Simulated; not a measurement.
**The vacancy V_Cd in CdS (F-43m) at charge 0**

One charge state (0) of a vacancy in CdS (F-43m), run in a cell of 24 host atoms with 1 Cd taken out.

Method: plane-wave PAW DFT, r2SCAN; relaxation and single points of a defect supercell.

### 1. The starting structure

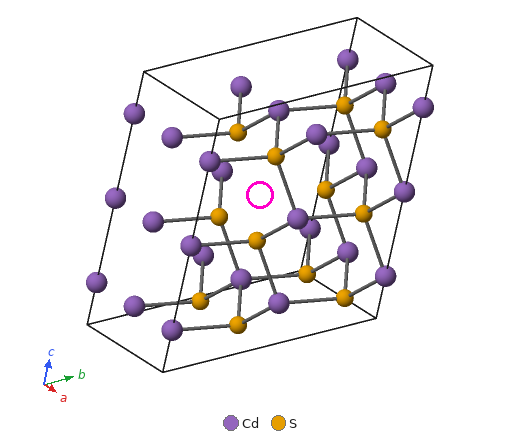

The cell as given, slightly off an axis (cadmium purple, sulfur orange). A ring marks the centre wherever it is empty. Bonds to atoms that aren't drawn are left out. Some periodic images of atoms are drawn too.

The cell holds 23 atoms: 11 Cd and 12 S. Its edges and angles: a = 8.314 Å, b = 8.314 Å, c = 12.471 Å, α = 60.0°, β = 60.0°, γ = 60.0°. It derives from CdS (space group F-43m). Nearest the centre at fractional (0.500, 0.500, 0.667): S6 at 2.55 Å, S10 at 2.55 Å, S16 at 2.55 Å, S4 at 2.55 Å, Cd5 at 4.16 Å, Cd13 at 4.16 Å, Cd7 at 4.16 Å, Cd17 at 4.16 Å.

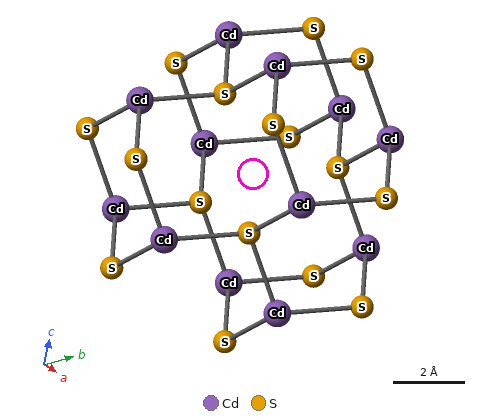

The atoms within 5 Å of the centre. A ring marks the centre wherever it is empty.

As a file:

```xyz
23
Lattice="0.0000 5.8787 5.8787 5.8787 0.0000 5.8787 8.8180 8.8180 0.0000" Properties=species:S:1:pos:R:3 pbc="T T T"
Cd    0.0000    0.0000    0.0000
S     4.4090    4.4090    4.4090
Cd    2.9393    2.9393    0.0000
S     7.3484    7.3484    4.4090
Cd    5.8787    5.8787    0.0000
S    10.2877   10.2877    4.4090
Cd    2.9393    0.0000    2.9393
S     7.3484    4.4090    7.3484
Cd    5.8787    2.9393    2.9393
S    10.2877    7.3484    7.3484
Cd    8.8180    5.8787    2.9393
S    13.2270   10.2877    7.3484
Cd    0.0000    2.9393    2.9393
S     4.4090    7.3484    7.3484
Cd    2.9393    5.8787    2.9393
S     7.3484   10.2877    7.3484
Cd    5.8787    8.8180    2.9393
S    10.2877   13.2270    7.3484
Cd    2.9393    2.9393    5.8787
S     7.3484    7.3484   10.2877
Cd    5.8787    5.8787    5.8787
S    10.2877   10.2877   10.2877
S    13.2270   13.2270   10.2877
```

Known beforehand: the electronic dielectric constant, 6.49, and the static one, 10.34, computed on the host (DFPT, PBEsol, on the r2SCAN cell), and a cell off the functional's own equilibrium shifts the ionic part.

The cell's shortest repeat is 8.3 Å.

Spin is on, and the cell's moment is fixed at 2 μB.

### 2. Relaxing the atoms, r2SCAN

Random displacements of about 0.05 Å break the site symmetry at the start, so that the relaxation can reach a distorted minimum if there is one. Forces are taken on a 2×2×2 shifted mesh. The moment is locked at 2 μB to get this spin state; other moments, where tried, are runs of their own.

q0_M2.relax/input.yaml

```yaml
crystal:
  lattice:
    - [0.0, 2.93934313, 2.93934313]
    - [2.93934313, 0.0, 2.93934313]
    - [2.93934313, 2.93934313, 0.0]
  atoms:
    - { symbol: Cd, position: [0.0, 0.0, 0.0] }
    - { symbol: S, position: [0.75, 0.75, 0.75] }
  supercell: [2, 2, 3]
  defects: [{ vacancy: 22 }]
basis:
  ecutwfc: 500
  xc_grid: 2
hamiltonian:
  xc: r2scan
  pseudopotentials: { kind: paw, paw: { folder: soft_1 } }
kpoints:
  mp_grid: { grid: [2, 2, 2], shift: [0.5, 0.5, 0.5] }
magnetization:
  spin_polarized: true
  initial_magnetization: 2
  spin_locking: { lock_magnetization: hard }
scf:
  occupations: { method: fixed }
  max_iter: 100
output:
  forces: true
  charged_corrections: { epsilon: 6.49, static_epsilon: 10.34 }
relax:
  f_tol: 0.02
  max_steps: 80
  random_displacement: { amplitude: 0.05, seed: 6615 }
checkpoint:
  write: "../q0_M2.relax.run"
  compress: false
  write_wavefunctions: true
  write_every: 100000
```

Run with:

```console
> dft run input.yaml --threads 4 --pin off --max-ram 7536MiB --backend cpu --events-out ev --progress --plain --runs-dir out
```

Numbers of over 12 decimals in the logs are rounded to 6 here.

The log of the run:

```text
[... repeated set-up lines and file paths are left out, and long positions are rounded to six places ...]
Warning: This run holds its total moment fixed (magnetization.spin_locking.lock_magnetization: hard) and mixes its density by anderson or broyden (scf.mixing.algorithm, typed or taken by auto). [...]
Engine: dft, x86_64-unknown-linux-gnu
Pseudopotentials: kind: paw
Pseudopotential: Cd, paw, valence charge 20, recommended cutoff 500 eV (meta_gga), soft_1/Cd.paw
Pseudopotential: S, paw, valence charge 6, recommended cutoff 500 eV (meta_gga), soft_1/S.paw
Functional definition: r2SCAN
  parameter k0 = 0.174
  parameter k1 = 0.065
  parameter a1 = 4.9479
  exchange = r2scan_x(k0 = k0, k1 = k1, a1 = a1)
  correlation = r2scan_c
Crystal: 23 atoms, lattice volume = 609.484 Å³
Basis set: ecut = 500 eV, 15465 PW (Γ), exchange–correlation on 128×128×192 points (8 copies of the dense FFT grid, shifted against one another)
Bands: 177, of which v1, the nominal top of the filled ones, is band 146 counted from 1 (145 counted from 0)
Symmetry: 1 space group operations
k-points: 4 of 8 (time reversal used)
Non-local potential: Cd, projectors of the file, l = 0: 3, l = 1: 2, l = 2: 2, l = 3: 1
Non-local potential: S, projectors of the file, l = 0: 2, l = 1: 2, l = 2: 1
PAW form: soft (Blöchl's): semilocal exchange-correlation on the pseudo side does not see the compensation charge
PAW frozen core: Cd, regenerated for the run's functional (the file was generated under x = pbe(κ = 0.804, μ = 0.219515), c = pbe(β = 0.066725))
PAW frozen core: S, regenerated for the run's functional (the file was generated under x = pbe(κ = 0.804, μ = 0.219515), c = pbe(β = 0.066725))
PAW one-centre angular grid: Cd, 590 points (default); XC on 160 Gauss nodes
PAW one-centre angular grid: S, 302 points (default); XC on 160 Gauss nodes
Initial density: superposition of atomic densities (chi_scale 0.1, normalization cell, long waves kept (reshape's long-wave potential 0.20 eV rms))
Starting moments: Σ|m| = 2 μB on 23 of 23 sites
Initial wavefunctions: pseudopotential atomic-orbital guess
Functional: x = r2scan, c = r2scan; τ floored in thin density (d = 2e-4 eV/Å³)
iter 1 solved again at ethr=1.60e-3 eV; its pass at ethr=3.10e-3 eV (dr2=4.69e0 eV) is discarded
SCF iter   1: F=—  HF=-101834.719837 eV  |F-HF|=—  |Δ(HF+E_count)|=         —  Δρ=1.84e-2 (↑1.42e-2 ↓1.84e-2)  dr2=4.70e0  dr2_τ=4.88e-2  dr2_m=1.99e-1  M=2.000 μB ∫|m|=2.082 μB  β_m=1.20  ethr=1.60e-3  ⟨swp⟩=1.0  Hψ=5670  notcnv=0  defer=206
preconditioner: auto → Resta (q_TF=auto, 2.413 Å⁻¹)  ε∞=4.2  [insulator: Δε(μ)=0.029 eV  Ē_g=12.036 eV  n_scr=148 (ndim 8)  ℏωp=21.5 eV  f_vac=0.096  ε∞_Penn≈4.2]
spin=Collinear: Resta preconditioning applied to the charge; magnetization (m = ρ↑ − ρ↓) channel mixes plain (no charge-response kernel on spin).
SCF iter   2: F=—  HF=-101834.845855 eV  |F-HF|=—  |Δ(HF+E_count)|=   1.26e-1  Δρ=1.06e-2 (↑1.06e-2 ↓1.06e-2)  dr2=2.27e0  dr2_τ=3.60e-2  dr2_m=7.52e-3  M=2.000 μB ∫|m|=2.255 μB  β_m=1.20  ethr=1.60e-3  ⟨swp⟩=2.0  Hψ=1977  notcnv=0  defer=230  κ⁻¹=1.0e0(r=1)
SCF iter   3: F=—  HF=-101834.940099 eV  |F-HF|=—  |Δ(HF+E_count)|=   9.42e-2  Δρ=5.27e-3 (↑5.11e-3 ↓5.27e-3)  dr2=5.14e-1  dr2_τ=5.82e-3  dr2_m=1.50e-2  M=2.000 μB ∫|m|=2.302 μB  β_m=1.20  ethr=7.79e-4  ⟨swp⟩=3.2  Hψ=2392  notcnv=0  defer=229  κ⁻¹=1.8e-1(r=2)
SCF iter   4: F=—  HF=-101835.020762 eV  |F-HF|=—  |Δ(HF+E_count)|=   8.07e-2  Δρ=3.80e-3 (↑3.15e-3 ↓3.80e-3)  dr2=3.69e-1  dr2_τ=1.67e-3  dr2_m=4.57e-3  M=2.000 μB ∫|m|=2.260 μB  β_m=1.20  ethr=1.76e-4  ⟨swp⟩=2.2  Hψ=1967  notcnv=0  defer=232  κ⁻¹=2.4e-2(r=3)
SCF iter   5: F=—  HF=-101835.015555 eV  |F-HF|=—  |Δ(HF+E_count)|=   5.21e-3  Δρ=2.31e-3 (↑2.31e-3 ↓2.17e-3)  dr2=1.05e-1  dr2_τ=1.06e-3  dr2_m=2.71e-3  M=2.000 μB ∫|m|=2.256 μB  β_m=1.20  ethr=1.26e-4  ⟨swp⟩=2.2  Hψ=2075  notcnv=0  defer=232  κ⁻¹=2.1e-2(r=4)
SCF iter   6: F=—  HF=-101835.051012 eV  |F-HF|=—  |Δ(HF+E_count)|=   3.55e-2  Δρ=2.45e-3 (↑9.31e-4 ↓2.45e-3)  dr2=1.36e-1  dr2_τ=8.76e-4  dr2_m=7.15e-3  M=2.000 μB ∫|m|=2.255 μB  β_m=1.20  ethr=3.59e-5  ⟨swp⟩=2.8  Hψ=1983  notcnv=0  defer=232  κ⁻¹=3.7e-3(r=5)
SCF iter   7: F=—  HF=-101835.046526 eV  |F-HF|=—  |Δ(HF+E_count)|=   4.49e-3  Δρ=1.35e-3 (↑8.40e-4 ↓1.35e-3)  dr2=4.94e-2  dr2_τ=2.31e-4  dr2_m=1.51e-3  M=2.000 μB ∫|m|=2.242 μB  β_m=1.20  ethr=3.59e-5  ⟨swp⟩=2.0  Hψ=2070  notcnv=0  defer=232  κ⁻¹=1.5e-3(r=6)
SCF iter   8: F=—  HF=-101835.047136 eV  |F-HF|=—  |Δ(HF+E_count)|=   6.11e-4  Δρ=8.59e-4 (↑3.82e-4 ↓8.59e-4)  dr2=1.55e-2  dr2_τ=1.29e-4  dr2_m=1.03e-3  M=2.000 μB ∫|m|=2.243 μB  β_m=1.20  ethr=1.69e-5  ⟨swp⟩=2.9  Hψ=2071  notcnv=0  defer=232  κ⁻¹=3.8e-4(r=7)
SCF iter   9: F=—  HF=-101835.047205 eV  |F-HF|=—  |Δ(HF+E_count)|=   6.88e-5  Δρ=3.18e-4 (↑2.59e-4 ↓3.18e-4)  dr2=2.06e-3  dr2_τ=2.47e-5  dr2_m=6.76e-5  M=2.000 μB ∫|m|=2.242 μB  β_m=1.20  ethr=5.32e-6  ⟨swp⟩=2.0  Hψ=2049  notcnv=0  defer=232  κ⁻¹=2.0e-4(r=8)
SCF iter  10: F=—  HF=-101835.047433 eV  |F-HF|=—  |Δ(HF+E_count)|=   2.28e-4  Δρ=2.19e-4 (↑1.98e-4 ↓2.19e-4)  dr2=1.02e-3  dr2_τ=9.94e-6  dr2_m=1.26e-5  M=2.000 μB ∫|m|=2.242 μB  β_m=1.20  ethr=7.05e-7  ⟨swp⟩=2.0  Hψ=1974  notcnv=0  defer=218  κ⁻¹=8.8e-5(r=8)
SCF iter  11: F=—  HF=-101835.047784 eV  |F-HF|=—  |Δ(HF+E_count)|=   3.50e-4  Δρ=1.33e-4 (↑9.81e-5 ↓1.33e-4)  dr2=3.25e-4  dr2_τ=4.31e-6  dr2_m=1.96e-5  M=2.000 μB ∫|m|=2.241 μB  β_m=1.20  ethr=3.50e-7  ⟨swp⟩=2.0  Hψ=1989  notcnv=0  defer=232  κ⁻¹=1.3e-4(r=8)
SCF iter  12: F=—  HF=-101835.047875 eV  |F-HF|=—  |Δ(HF+E_count)|=   9.10e-5  Δρ=8.81e-5 (↑5.98e-5 ↓8.81e-5)  dr2=1.53e-4  dr2_τ=1.72e-6  dr2_m=8.59e-6  M=2.000 μB ∫|m|=2.241 μB  β_m=1.20  ethr=1.11e-7  ⟨swp⟩=2.1  Hψ=1979  notcnv=0  defer=232  κ⁻¹=8.5e-5(r=8)
SCF iter  13: F=—  HF=-101835.047907 eV  |F-HF|=—  |Δ(HF+E_count)|=   3.25e-5  Δρ=5.08e-5 (↑3.75e-5 ↓5.08e-5)  dr2=5.54e-5  dr2_τ=4.25e-7  dr2_m=2.17e-6  M=2.000 μB ∫|m|=2.241 μB  β_m=1.20  ethr=5.26e-8  ⟨swp⟩=2.0  Hψ=1983  notcnv=0  defer=232  κ⁻¹=2.5e-5(r=8)
SCF iter  14: F=—  HF=-101835.047920 eV  |F-HF|=—  |Δ(HF+E_count)|=   1.28e-5  Δρ=2.66e-5 (↑2.13e-5 ↓2.66e-5)  dr2=1.44e-5  dr2_τ=1.66e-7  dr2_m=7.21e-7  M=2.000 μB ∫|m|=2.241 μB  β_m=1.20  ethr=1.90e-8  ⟨swp⟩=2.0  Hψ=1978  notcnv=0  defer=232  κ⁻¹=3.5e-5(r=8)
SCF iter  15: F=—  HF=-101835.047924 eV  |F-HF|=—  |Δ(HF+E_count)|=   4.36e-6  Δρ=2.45e-5 (↑1.20e-5 ↓2.45e-5)  dr2=1.09e-5  dr2_τ=1.03e-7  dr2_m=6.94e-7  M=2.000 μB ∫|m|=2.241 μB  β_m=1.20  ethr=3.42e-9  ⟨swp⟩=4.0  Hψ=4206  notcnv=0  κ⁻¹=1.4e-5(r=8)
[...]
SCF iter   3: F=—  HF=-101835.287255 eV  |F-HF|=—  |Δ(HF+E_count)|=   2.41e-7  Δρ=2.36e-6 (↑1.18e-6 ↓2.36e-6)  dr2=1.29e-7  dr2_τ=9.91e-10  dr2_m=6.51e-9  M=2.000 μB ∫|m|=2.239 μB  β_m=1.20  ethr=1.09e-10  ⟨swp⟩=2.0  Hψ=1997  notcnv=0  defer=203  κ⁻¹=1.7e-2(r=2)
SCF iter   4: F=—  HF=-101835.287255 eV  |F-HF|=—  |Δ(HF+E_count)|=   3.76e-8  Δρ=2.03e-6 (↑1.15e-6 ↓2.03e-6)  dr2=1.12e-7  dr2_τ=5.85e-10  dr2_m=3.42e-9  M=2.000 μB ∫|m|=2.239 μB  β_m=1.20  ethr=3.42e-11  ⟨swp⟩=3.0  Hψ=3399  notcnv=0  κ⁻¹=2.2e-3(r=3)
SCF iter   5: F=—  HF=-101835.287256 eV  |F-HF|=—  |Δ(HF+E_count)|=   2.23e-7  Δρ=8.57e-7 (↑8.27e-7 ↓8.57e-7)  dr2=1.60e-8  dr2_τ=2.17e-10  dr2_m=2.04e-9  M=2.000 μB ∫|m|=2.239 μB  β_m=1.20  ethr=3.42e-11  ⟨swp⟩=4.0  Hψ=4110  notcnv=0  κ⁻¹=1.2e-3(r=4)
SCF iter   6: F=—  HF=-101835.287255 eV  |F-HF|=—  |Δ(HF+E_count)|=   2.06e-7  Δρ=8.63e-7 (↑5.30e-7 ↓8.63e-7)  dr2=1.34e-8  dr2_τ=1.21e-10  dr2_m=7.44e-10  M=2.000 μB ∫|m|=2.239 μB  β_m=1.20  ethr=5.48e-12  ⟨swp⟩=3.0  Hψ=3196  notcnv=0  κ⁻¹=4.7e-4(r=5)
SCF iter   7: F=-101835.287255 eV  HF=-101835.287255 eV  |F-HF|=2.37e-9  |Δ(HF+E_count)|=   1.37e-9  Δρ=3.47e-7 (↑3.05e-7 ↓3.47e-7)  dr2=1.81e-9  dr2_τ=5.68e-11  dr2_m=8.26e-11  M=2.000 μB ∫|m|=2.239 μB  ethr=4.60e-12  ⟨swp⟩=3.0  Hψ=3399  notcnv=0
SCF 4 converged in 7 iterations: F = -101835.287255 eV  dr2 = 1.81e-9
relax step   4: F+E_penalty+E_count = -101835.28725542 eV  Δ(F+E_penalty+E_count) = -1.442e-7 eV  max|allowed force component| = 1.468e-2 eV/Å  Δτ_max = 0.0000 Å  (7 SCF iters, accepted)
NSCF: frozen V_eff on 4 k-points
the band table was solved once a step of the walk had ended and its energy, with any forces and stress, was formed, with the checks that follow a solve (6757 applications of the Hamiltonian). They found nothing against the state; [...]
iter 1 solved again at ethr=1.00e-12 eV; its pass at ethr=3.10e-3 eV (dr2=1.81e-9 eV) is discarded
SCF iter   1: F=—  HF=-101835.287255 eV  |F-HF|=—  |Δ(HF+E_count)|=         —  Δρ=3.47e-7 (↑3.04e-7 ↓3.47e-7)  dr2=1.80e-9  dr2_τ=5.68e-11  dr2_m=8.31e-11  M=2.000 μB ∫|m|=2.239 μB  β_m=1.20  ethr=1.00e-12  ⟨swp⟩=2.0  Hψ=4829  notcnv=0
SCF iter   2: F=-101835.287255 eV  HF=-101835.287255 eV  |F-HF|=6.11e-10  |Δ(HF+E_count)|=   1.35e-9  Δρ=2.48e-7 (↑2.16e-7 ↓2.48e-7)  dr2=1.30e-9  dr2_τ=8.69e-12  dr2_m=1.25e-11  M=2.000 μB ∫|m|=2.239 μB  ethr=1.00e-12  ⟨swp⟩=2.0  Hψ=2264  notcnv=0
SCF 5 converged in 2 iterations: F = -101835.287255 eV  dr2 = 1.30e-9
NSCF: frozen V_eff on 4 k-points
the band table was solved once a step of the walk had ended and its energy, with any forces and stress, was formed, with the checks that follow a solve (4851 applications of the Hamiltonian). They found nothing against the state; [...]
SCF converged after 2 iterations
Stability not checked: this state was not tested for a lower state beside it, because the mixer in use, unlike msr1, does not test its closes by its own steps (another_mixer; see scf.mixing.algorithm and scf.lower_state_search)
Magnetization: 2.0000 μB (147.0000 up, 145.0000 down)
Absolute magnetization: 2.2413 μB (∫|ρ↑−ρ↓|, with the PAW one-centre terms)
Spin contamination: 0.0123 ħ² per cell (⟨S²⟩ above its minimum at these occupations)
Per-site moments (μB) at R_I (Å): [(0.00130228, 1.048732), (0.094515, 1.056555), (0.00194031, 1.051262), [... 20 left out ...]
Free energy (F): -101835.287255 eV
Harris-Foulkes:  -101835.287255 eV  (|F-HF|=6.11e-10)
Internal energy: -101835.287255 eV  (E = F + TS)
E sigma→0 (E₀):  -101835.287255 eV
Fermi energy:    5.519777 (↑ 5.417248, ↓ 5.519777) eV
--- Per-component energies (eV) ---
  E_band       = -6152.141446
  E_kinetic    = 6098.411514
  E_local      = -47345.979034  (includes V_loc(G=0)·N_el)
  E_nonlocal   = 1747.503254
  E_hartree    = 21534.120813
  E_xc         = -2634.769121
  E_vxc        = -3442.199486  (∫ρ·V_xc dr)
  E_paw        = -52743.608764  (= ΣΔE_a)
  E_vpaw       = -6492.785350  (= ΣTr[D̂ρ^β])
  E_aug_tail   = 0.000157  (compensation charges beyond the density's cutoff)
  E_vtau       = 214.665509  (kinetic-family band-sum trace: ∫τ·v_τ [+ j·A + Jᵃ·Aᵃ] dr)
  E_ewald      = -28483.436463
  E_core_change = -7.529613  (= ΣΔE_core)
  E_smearing   = -0.000000  (= −TS)
  E_closure    = 0.000000  (closes the sum)
  Σ components = -101835.287255   (vs F -101835.287255, Δ=0.00e0)
--- Forces (eV/Å), atoms counted from 1 ---
  atom   1  Cd    -0.00749261     0.00089873     0.00980744
  atom   2  S      0.00295163    -0.00221499    -0.00520868
  atom   3  Cd    -0.00798322     0.00118460    -0.00713391
  atom   4  S      0.00017664    -0.00531477    -0.00572009
  atom   5  Cd    -0.00794499     0.00303827    -0.00188814
  atom   6  S      0.00376652    -0.00578868     0.00165488
  atom   7  Cd    -0.01188767     0.00375006     0.00369453
  atom   8  S     -0.00262555     0.00954468    -0.00759680
  atom   9  Cd    -0.00858967    -0.00368897     0.01342888
  atom  10  S      0.00881128    -0.00632924    -0.00757791
  atom  11  Cd     0.01304001     0.00415149     0.00003840
  atom  12  S      0.00538828     0.01277088    -0.00054614
  atom  13  Cd    -0.00413698    -0.01302281    -0.01381889
  atom  14  S      0.01461722    -0.00361230    -0.00693779
  atom  15  Cd    -0.00701905    -0.00390347     0.01339753
  atom  16  S     -0.00441914     0.00248619     0.00676291
  atom  17  Cd     0.00374677     0.01411384    -0.00416531
  atom  18  S     -0.00014011     0.00163921     0.00460095
  atom  19  Cd     0.01203745    -0.00855040     0.00137170
  atom  20  S      0.00212904    -0.00024778    -0.00264785
  atom  21  Cd    -0.00779132    -0.01100352     0.00724325
  atom  22  S      0.00937749     0.00983964    -0.00219988
  atom  23  S     -0.00741338    -0.00054346     0.00518975
  max |Σ_I F_I| component: 1.75e-3 eV/Å
--- Band table (eV; the first three rows and the last of 8) ---
  k-point 0 ↑: bands = ["-98.5278", "-98.5001", "-98.4992", "-98.4760", [... 169 left out ...] "13.1644", "13.2748", "13.3220", "13.3803"]
  k-point 1 ↑: bands = ["-98.5278", "-98.5001", "-98.4992", "-98.4760", [... 169 left out ...] "13.1642", "13.2172", "13.2406", "13.3612"]
  [... further k-points left out ...]
--- Relaxed structure (4 steps of the walk, 4 accepted, 0 SCFs on fresh bases) ---
  F+E_penalty+E_count = -101835.28725542 eV   max|allowed force component| = 1.468e-2 eV/Å
  atoms:
    - { symbol: Cd, position: [-4.8650582548031966e-5, -0.001176, 0.002055] }
    - { symbol: S, position: [0.373744, 0.373141, 0.250411] }
    - { symbol: Cd, position: [-0.000334, -0.000813, 0.335168] }
    - { symbol: S, position: [0.371303, 0.370122, 0.582546] }
    - { symbol: Cd, position: [-0.001200, -0.001248, 0.669883] }
    - { symbol: S, position: [0.379584, 0.378700, 0.910910] }
    - { symbol: Cd, position: [0.008581, 0.498268, -0.002359] }
    - { symbol: S, position: [0.375791, 0.875601, 0.249681] }
    - { symbol: Cd, position: [-0.004688, 0.496457, 0.340329] }
    - { symbol: S, position: [0.371527, 0.875660, 0.587364] }
    - { symbol: Cd, position: [-0.001349, 0.497485, 0.668679] }
    - { symbol: S, position: [0.375568, 0.873636, 0.919316] }
    - { symbol: Cd, position: [0.499158, 0.008063, -0.002443] }
    - { symbol: S, position: [0.876657, 0.374998, 0.249690] }
    - { symbol: Cd, position: [0.497284, -0.004982, 0.339664] }
    - { symbol: S, position: [0.874118, 0.371053, 0.588057] }
    - { symbol: Cd, position: [0.499363, -0.002322, 0.668773] }
    - { symbol: S, position: [0.874875, 0.374336, 0.919394] }
    - { symbol: Cd, position: [0.499589, 0.497763, -0.002109] }
    - { symbol: S, position: [0.873794, 0.872914, 0.252973] }
    - { symbol: Cd, position: [0.499727, 0.498622, 0.334319] }
    - { symbol: S, position: [0.875101, 0.873481, 0.585459] }
    - { symbol: S, position: [0.874144, 0.873364, 0.919880] }
```

It took 3 min on 4 threads of AMD EPYC 9B14 (Zen 4), shared host; peak memory 3.8 GiB; 12 min of CPU time.

(Part 1 of 2 ends here.)

[Logs are printed without paths, hosts, clocks, repeated set-up lines and the standing remarks that a program may print on its own settings, such as how far it seeks lower states.]

[Hosts, paths, dates, database ids (printed as entryN), source tags and the programs' standing remarks are cut or masked in the printed files.]

[A defect's name tells the site on which it was built; relaxed atoms can leave that site.]

[For some hosts the program warned that the k-mesh of the response run may be too coarse for force constants and the static dielectric constant; such warnings are not shown here.]
